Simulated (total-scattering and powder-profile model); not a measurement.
# How small crystallites broaden the lines of PbO

Litharge (PbO) (space group P4/nmm, No. 129), a = 3.990 Å and c = 5.010 Å. The lines were simulated for Mo Kα₁ and Kα₂ radiation with everything equal but the crystallites: large ones, ones of 8 nm and 5 nm, and ones with a microstrain of 0.4 %. The left panel shows the shape that the simulation gives one line, without its neighbours; the right one shows the widths of all lines. All widths are those of the Kα₁ line alone; the Kα₂ line beside it widens the peak that is measured.

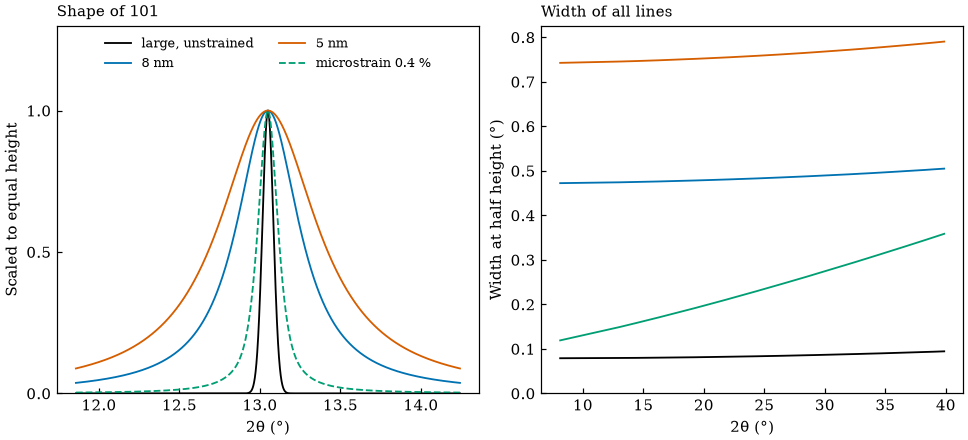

(101) at 13.0° is 0.080° wide for large, unstrained crystallites, which is the instrument's share, and 0.746° for crystallites of 5 nm. Scherrer's formula D = 0.9λ/(β cos θ), with the difference of 0.666° as β, gives 5.5 nm against the 5 nm put in; the two widths don't simply add, since the instrument's part is Gaussian and that of the size Lorentzian. Microstrain, a spread of the lattice constants, broadens lines by 4ε tan θ and so acts most at high angles (0.119° to 0.358° wide over this range at 0.4 %), while the size broadens them by 1/cos θ, nearly evenly at low angles. That difference tells the two apart.
